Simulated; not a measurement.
# From HSE06 to G0W0: CaTiO3 (Perovskite), part 2 of 2

Wanted: the gap of CaTiO3 (Perovskite) with a many-body correction, and the time that it takes.

HSE06, then G0W0 on it, plane waves, PAW. Known limits of the many-body steps: finite bands, screening cutoff and k mesh; no spin-orbit coupling in G0W0.

So far. Step 2 (The starting point: HSE06): Over mesh and listed points the gap is 3.914 eV, direct, at k = Γ.

In doubt: masses and optical values from hybrid runs of this build are listed as unsure (step 3), which bears on the screening that GW takes from such a start.

### Step 3. One-shot GW

G0W0 replaces the xc potential by a self-energy built once from the orbitals of the start. Levels are corrected in the window of bands that the input names, at points of the mesh.

This step: G0W0 on HSE06, plane waves, PAW.

input.yaml reads:

```yaml
crystal:
  lattice:
    - [5.44, 0.0, 0.0]
    - [0.0, 7.639, 0.0]
    - [0.0, 0.0, 5.38]
  atoms:
    - { symbol: Ca, position: [0.0356, 0.25, 0.00648] }
    - { symbol: Ca, position: [0.9644, 0.75, 0.99352] }
    - { symbol: Ca, position: [0.4644, 0.75, 0.50648] }
    - { symbol: Ca, position: [0.5356, 0.25, 0.49352] }
    - { symbol: Ti, position: [0.5, 0.0, 0.0] }
    - { symbol: Ti, position: [0.5, 0.5, 0.0] }
    - { symbol: Ti, position: [0.0, 0.0, 0.5] }
    - { symbol: Ti, position: [0.0, 0.5, 0.5] }
    - { symbol: O, position: [0.9839, 0.25, 0.5711] }
    - { symbol: O, position: [0.0161, 0.75, 0.4289] }
    - { symbol: O, position: [0.5161, 0.75, 0.0711] }
    - { symbol: O, position: [0.4839, 0.25, 0.9289] }
    - { symbol: O, position: [0.2888, 0.0373, 0.2897] }
    - { symbol: O, position: [0.7112, 0.5373, 0.7103] }
    - { symbol: O, position: [0.2112, 0.9627, 0.7897] }
    - { symbol: O, position: [0.7888, 0.4627, 0.2103] }
    - { symbol: O, position: [0.7112, 0.9627, 0.7103] }
    - { symbol: O, position: [0.2888, 0.4627, 0.2897] }
    - { symbol: O, position: [0.7888, 0.0373, 0.2103] }
    - { symbol: O, position: [0.2112, 0.5373, 0.7897] }
kpoints:
  mp_grid: { grid: [4, 2, 4] }
hamiltonian:
  xc: hse06
scf:
  occupations: { method: fixed }
gw:
  n_empty_bands: 433
  ecut_chi: 90
  qp_bands: [v4, c4]
  qp_kpoints: band_edges
  screening: { model: contour_deformation }
```

Launch:

```
$ dft run input.yaml --threads 24 --pin off --max-ram 82944MiB --backend cuda --events-out ev --progress --plain --runs-dir out --devices 1 --max-vram 78GiB
```

Numbers of over 12 decimals in the logs are rounded to 6 here.

Output:

```text
GPUs: using 1 of 1 available (devices: 1).
[...]
Crystal: 20 atoms, lattice volume = 223.572 Å³
Basis set: ecut = 420 eV, 4351 PW (Γ)
Bands: 100, of which v1, the nominal top of the filled ones, is band 80 counted from 1 (79 counted from 0)
Symmetry: 8 space group operations
[...]
k-points: 18 of 32
[...]
SCF iter   1: F=—  HF=-24108.495568 eV  |F-HF|=—  |Δ(HF+E_count)|=         —  Δρ=1.29e-3  dr2=2.39e-3  ethr=1.77e-3  ⟨swp⟩=11.7  Hψ=8717  notcnv=0
[...]
SCF iter   3: F=-24108.500819 eV  HF=-24108.500694 eV  |F-HF|=1.25e-4  |Δ(HF+E_count)|=   2.85e-5  Δρ=5.35e-4  dr2=4.56e-4  ethr=1.50e-6  ⟨swp⟩=4.0  Hψ=4596  notcnv=0
SCF 1 stopped early in 3 iterations: F = -24108.500819 eV  dr2 = 4.56e-4
[...]
Exchange kernel: α = 0.2500, screened, ω = 0.2079 Å⁻¹, Wigner–Seitz truncation, v(0) = 1040.7890 eV·Å³, q-mesh 4×2×4, nearest image of the exchange supercell L = 15.28 Å, pair-density grid 30×40×30, without the augmentation charges, whose exchange is taken in its separable form by FFT convolution over the k-point mesh (sized by the pseudopotential files, 40×54×36 at the most), smooth part of the exact exchange by density-matrix convolution in up to 6.41 GiB of GPU memory as planned if the GPU has room (build and FFT work areas not counted)
Frozen-core exchange: fock
[...]
hybrid outer 1: dexx = +1.380e-1 eV, tail = 3.61e-4 eV
[...]
SCF 3 converged in 4 iterations: F = -24108.187078 eV  dr2 = 6.82e-8
[...]
10    84     13.0137   -13.4430    -5.9839   -20.3739  0.7618    13.9737    13.9607  root
    11    77      7.6343   -25.6169     4.4736   -21.5361  0.7655     8.0252     8.0271  root
    11    78      7.6343   -25.6169     4.4736   -21.5361  0.7655     8.0252     8.0271  root
    11    79      7.7755   -25.6319     4.4332   -21.5965  0.7667     8.1714     8.1733  root
    11    80      7.7755   -25.6319     4.4332   -21.5965  0.7667     8.1714     8.1733  root
    11    81     13.0954   -13.3588    -6.0834   -20.3808  0.7603    14.0471    14.0340  root
    11    82     13.0954   -13.3588    -6.0834   -20.3808  0.7603    14.0471    14.0340  root
    11    83     13.1308   -13.4487    -6.0563   -20.4492  0.7600    14.0882    14.0750  root
    11    84     13.1308   -13.4487    -6.0563   -20.4492  0.7600    14.0882    14.0750  root
    12    77      7.5669   -25.7875     4.3643   -21.8333  0.7690     7.9749     7.9770  root
    12    78      7.5669   -25.7875     4.3643   -21.8333  0.7690     7.9749     7.9770  root
    12    79      7.7798   -25.7585     4.4486   -21.7146  0.7664     8.1825     8.1845  root
    12    80      7.7798   -25.7585     4.4486   -21.7146  0.7664     8.1825     8.1845  root
    12    81     12.8902   -13.3194    -5.9387   -20.2061  0.7640    13.8510    13.8382  root
    12    82     12.8902   -13.3194    -5.9387   -20.2061  0.7640    13.8510    13.8382  root
    12    83     13.0450   -13.5542    -6.0061   -20.5154  0.7604    14.0135    14.0001  root
    12    84     13.0450   -13.5542    -6.0061   -20.5154  0.7604    14.0135    14.0001  root
    13    77      7.5239   -25.9226     4.2576   -22.0784  0.7724     7.9352     7.9372  root
    13    78      7.5239   -25.9226     4.2576   -22.0784  0.7724     7.9352     7.9372  root
    13    79      7.8938   -25.7517     4.4718   -21.6901  0.7668     8.3019     8.3039  root
    13    80      7.8938   -25.7517     4.4718   -21.6901  0.7668     8.3019     8.3039  root
    13    81     12.3614   -12.8296    -5.9667   -19.7237  0.7711    13.3002    13.2888  root
    13    82     12.3614   -12.8296    -5.9667   -19.7237  0.7711    13.3002    13.2888  root
    13    83     13.4136   -13.7901    -6.1134   -20.8632  0.7544    14.3879    14.3733  root
    13    84     13.4136   -13.7901    -6.1134   -20.8632  0.7544    14.3879    14.3733  root
    14    77      7.7080   -26.1574     4.3416   -22.2444  0.7732     8.1346     8.1366  root
    14    78      7.7080   -26.1574     4.3416   -22.2444  0.7732     8.1346     8.1366  root
    14    79      8.0123   -25.8576     4.4722   -21.8069  0.7672     8.4317     8.4339  root
    14    80      8.0123   -25.8576     4.4722   -21.8069  0.7672     8.4317     8.4339  root
    14    81     12.0891   -12.4776    -6.0492   -19.4403  0.7744    13.0133    13.0025  root
    14    82     12.0891   -12.4776    -6.0492   -19.4403  0.7744    13.0133    13.0025  root
    14    83     13.3959   -14.3073    -6.0054   -21.3508  0.7597    14.4500    14.4339  root
    14    84     13.3959   -14.3073    -6.0054   -21.3508  0.7597    14.4500    14.4339  root
    15    77      7.6842   -25.6961     4.4751   -21.6187  0.7657     8.0800     8.0820  root
    15    78      7.6842   -25.6961     4.4751   -21.6187  0.7657     8.0800     8.0820  root
    15    79      7.6842   -25.6961     4.4751   -21.6187  0.7657     8.0800     8.0820  root
    15    80      7.6842   -25.6961     4.4751   -21.6187  0.7657     8.0800     8.0820  root
    15    81     13.3892   -13.1911    -6.2352   -20.3461  0.7569    14.3222    14.3089  root
    15    82     13.3892   -13.1911    -6.2352   -20.3461  0.7569    14.3222    14.3089  root
    15    83     13.3892   -13.1911    -6.2352   -20.3461  0.7569    14.3222    14.3089  root
[...]
16    81     13.1153   -13.4283    -6.0551   -20.4273  0.7602    14.0724    14.0591  root
    16    82     13.1153   -13.4283    -6.0551   -20.4273  0.7602    14.0724    14.0591  root
    16    83     13.1153   -13.4283    -6.0551   -20.4273  0.7602    14.0724    14.0591  root
    16    84     13.1153   -13.4283    -6.0551   -20.4273  0.7602    14.0724    14.0591  root
    17    77      7.6760   -25.5663     4.4584   -21.4972  0.7654     8.0633     8.0653  root
    17    78      7.6760   -25.5663     4.4584   -21.4972  0.7654     8.0633     8.0653  root
    17    79      7.6760   -25.5663     4.4584   -21.4972  0.7654     8.0633     8.0653  root
    17    80      7.6760   -25.5663     4.4584   -21.4972  0.7654     8.0633     8.0653  root
    17    81     12.9902   -13.5362    -5.9919   -20.4799  0.7614    13.9551    13.9419  root
    17    82     12.9902   -13.5362    -5.9919   -20.4799  0.7614    13.9551    13.9419  root
    17    83     12.9902   -13.5362    -5.9919   -20.4799  0.7614    13.9551    13.9419  root
    17    84     12.9902   -13.5362    -5.9919   -20.4799  0.7614    13.9551    13.9419  root
```

Wall time 65 s (1 × NVIDIA GB200 (shared by 2 runs) with 24 threads of Arm Neoverse V2, shared host); peak memory 3.8 GiB.

Numbers from this step:

```
bands summed                                    : 513
RPA ε∞ on this mesh (eigenvalues)               : 4.405, 4.432, 4.512
plane waves in the screening matrix             : 427
q-points in the mesh                            : 32
G0W0 gap over the corrected points              : 4.365 eV
k of the valence top                            : 0, 0, 0
k of the conduction bottom                      : 0, 0, 0
starting gap on the mesh                        : 3.914 eV
Z at the valence top                            : 0.7753
Z at the conduction bottom                      : 0.7783
least direct G0W0 gap over the corrected points : 4.365 eV
```

Over all 18 irreducible mesh points the G0W0 gap is 4.365 eV, direct, at k = Γ. The HSE06 gap of this run on the mesh is 3.914 eV. The two states that bound the G0W0 gap lie that far apart at the start, so the correction of the gap is 4.365 − 3.914 = +0.451 eV.

Labels follow the order of the start: v1 is the top filled band, c1 the lowest empty one; levels that stay degenerate share a row, the window can cut a multiplet, doubted levels are not marked in this list, bands outside the window were not corrected, and the list may be a part of the corrected levels. Levels before and after the correction, in eV, zero at the valence-band top of each column:

|  | conduction bottom | valence top |
| --- | --- | --- |
| HSE06 | 3.91 | 0.00 |
| G0W0 | 4.37 | 0.00 |

|  | level | occupation | energy (eV) |
| --- | --- | --- | --- |
| HSE06 | Γ v4 | 2 | -0.090 |
| HSE06 | Γ v3 | 2 | -0.081 |
| HSE06 | Γ v2 | 2 | -0.031 |
| HSE06 | Γ v1 | 2 | 0.000 |
| HSE06 | Γ c1 | 0 | 3.914 |
| HSE06 | Γ c2 | 0 | 3.938 |
| HSE06 | Γ c3 | 0 | 4.022 |
| HSE06 | Γ c4 | 0 | 4.184 |
| G0W0 | Γ v4 | 2 | -0.098 |
| G0W0 | Γ v3 | 2 | -0.115 |
| G0W0 | Γ v2 | 2 | -0.040 |
| G0W0 | Γ v1 | 2 | 0.000 |
| G0W0 | Γ c1 | 0 | 4.365 |
| G0W0 | Γ c2 | 0 | 4.390 |
| G0W0 | Γ c3 | 0 | 4.472 |
| G0W0 | Γ c4 | 0 | 4.642 |

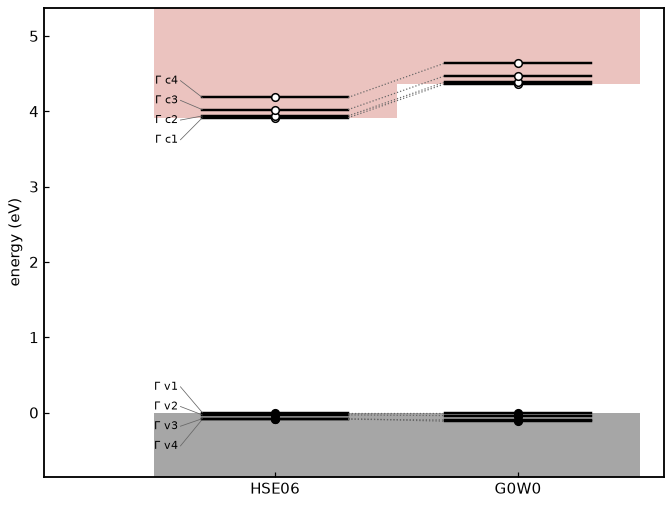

Levels before and after the correction. Shaded: valence and conduction bands. Filled marks are occupied levels, open marks empty ones.

The parts of the quasiparticle energy for the two states that bound the G0W0 gap, in eV on the run's own scale (QP = start + Σx + Σc − Vxc, with Σc at the quasiparticle energy):

| edge | k | band | start | Σx | Σc | Vxc | Z | QP |
| --- | --- | --- | --- | --- | --- | --- | --- | --- |
| valence top | Γ | 80 | 8.031 | −26.319 | 4.288 | −22.487 | 0.775 | 8.487 |
| conduction bottom | Γ | 81 | 11.944 | −12.462 | −5.808 | −19.178 | 0.778 | 12.853 |

For a hybrid start, Vxc holds its share of exact exchange.

### Step 4. The runs together

Each gap is the least one over the points named; times are wall times on shared hosts, not benchmarks. A G0W0 time includes the run's own self-consistent start. Runs with listed points see these and the mesh alone, so an edge that moves elsewhere is missed.

| level | mesh | files, cutoff | bands summed, screening | points | gap (eV) | valence top | conduction bottom | least direct gap (eV) | time |
| --- | --- | --- | --- | --- | --- | --- | --- | --- | --- |
| HSE06 | 4×2×4 | soft_2 PAW, 420 eV | - | mesh and listed points | 3.914 | Γ | Γ | 3.914 | 15 s |
| G0W0@HSE06 | 4×2×4 | soft_2 PAW, 420 eV | 513, 90 eV | all 18 irreducible mesh points | 4.365 | Γ | Γ | 4.365 | 65 s |

### Step 5. Results

| Item | Value |
| --- | --- |
| HSE06 gap over mesh and listed points | 3.914 eV, direct, at k = Γ |
| G0W0@HSE06 gap over all 18 irreducible mesh points | 4.365 eV, direct, at k = Γ |
| GW settings | 4×2×4 mesh, 433 empty bands, screening to 90 eV |
| known limits | finite bands, screening cutoff and k mesh; no spin-orbit coupling in G0W0 |

Over all 18 irreducible mesh points the G0W0 gap is 4.365 eV, direct, at k = Γ. The HSE06 gap of this run on the mesh is 3.914 eV. The two states that bound the G0W0 gap lie that far apart at the start, so the correction of the gap is 4.365 − 3.914 = +0.451 eV. The valence state moves by 8.487 − 8.031 = +0.456 eV and the conduction state by 12.853 − 11.944 = +0.909 eV, on the run's own scale; how far single levels stand from their limit in bands is not shown. Both edges that HSE06 shows over mesh and listed points lie at k points where levels were corrected. Levels at other points were not corrected, so a lower G0W0 gap elsewhere in the zone is not ruled out. No second run with other bands and screening cutoff is shown, so the distance to the basis limit is not known. On another start, G0W0@LDA runs of this series (4×2×4 mesh, soft_2 PAW; not shown as steps) give 4.274 eV with 233 bands and 45 eV, 4.039 eV with 513 bands and 90 eV and 4.057 eV with 1012 bands and 150 eV. The program doubts an edge level of G0W0@LDA with 233 bands (4×2×4, soft_2 PAW). G0W0 on other starts in this series, not shown as steps and not all at these settings: 4.039 eV on LDA (4×2×4, soft_2 PAW, 513 bands, 90 eV) and 4.629 eV on PBE0 (4×2×4, soft_2 PAW, 513 bands, 90 eV). The G0W0 runs are scalar-relativistic. No pair of G0W0 runs that differ in the mesh alone is shown (4×2×4 is a supercell whose nearest images lie 15 Å apart), so the error from the mesh is not known here. G0W0 is shown with one set of atomic data (soft_2 PAW), so the error from the files is not known here.

[Paths, hosts, dates, memory and timing lines, banners, echoed tables and standing remarks are left out of the program output.]

[Logs are printed without paths, hosts, clocks, repeated set-up lines and the standing remarks that a program may print on its own settings, such as how far it seeks lower states.]

[Runs of the session that timed out or met a known fault of the program may be left out.]

[Cells called generated may have been cut or substituted from an entry of the Crystallography Open Database or the Materials Project.]

[Hosts, paths, dates, database ids (printed as entryN), source tags and the programs' standing remarks are cut or masked in the printed files.]

[Where an RPA ε∞ is given, it is that of the G0W0 mesh and is not shown converged in it. Names of k-points follow the symmetry that the program found, which can be lower than the space group named. Band edges on a path are those of the sampled points; other points can move an edge, and change direct to indirect where valleys lie close.]

[Hybrid gaps are those of their k-mesh and are not shown converged in it.]
